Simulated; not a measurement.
# Neighbours in GdS, shell by shell

GdS (space group Fm3̄m, No. 225); a = 5.612 Å. Cell and atoms were relaxed with PBE.

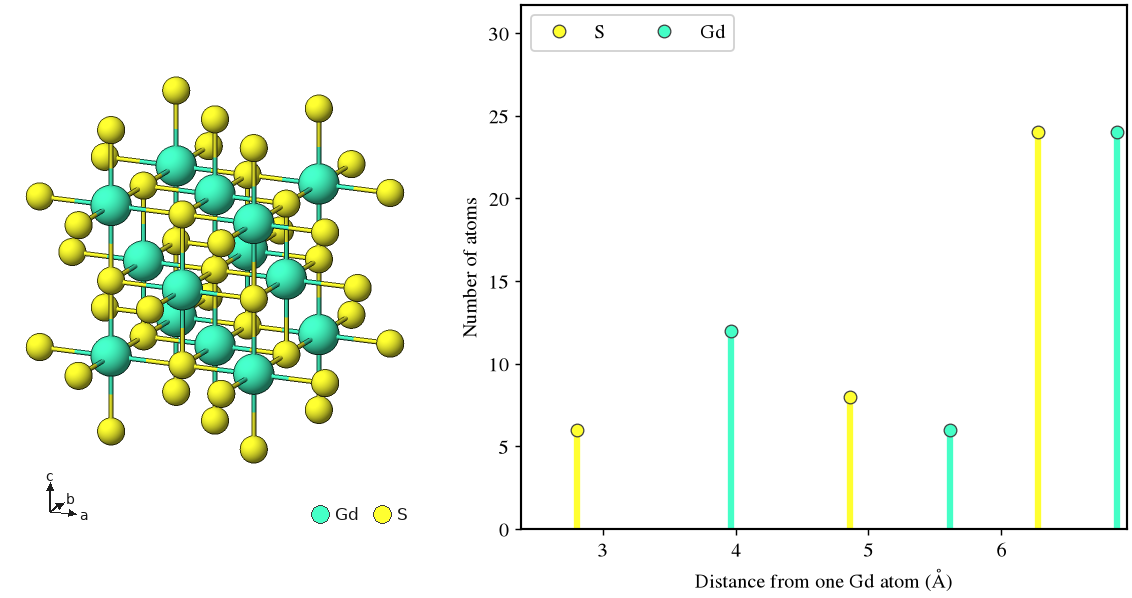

Counting outward from one Gd, the atoms come in shells: 6 S at 2.81 Å, 12 Gd at 3.97 Å, 8 S at 4.86 Å and 6 Gd at 5.61 Å. A pair distribution function has its peaks at these distances, each broadened by the atoms' motion. The nearest other Gd atoms lie 3.97 Å away, 1.41 times as far as the first shell.

| distance (Å) | element | atoms |
| --- | --- | --- |
| 2.806 | S | 6 |
| 3.969 | Gd | 12 |
| 4.860 | S | 8 |
| 5.612 | Gd | 6 |
| 6.275 | S | 24 |
| 6.874 | Gd | 24 |

The structure is taken as given: this run doesn't tell whether it is the form that the compound takes at room conditions.

The run (cell relaxation, PBE, spin-polarised, GdS, 2 atoms, k-mesh 12×12×12, cutoff 420 eV) took 29 s on 1 thread of Arm Neoverse V1, shared host.
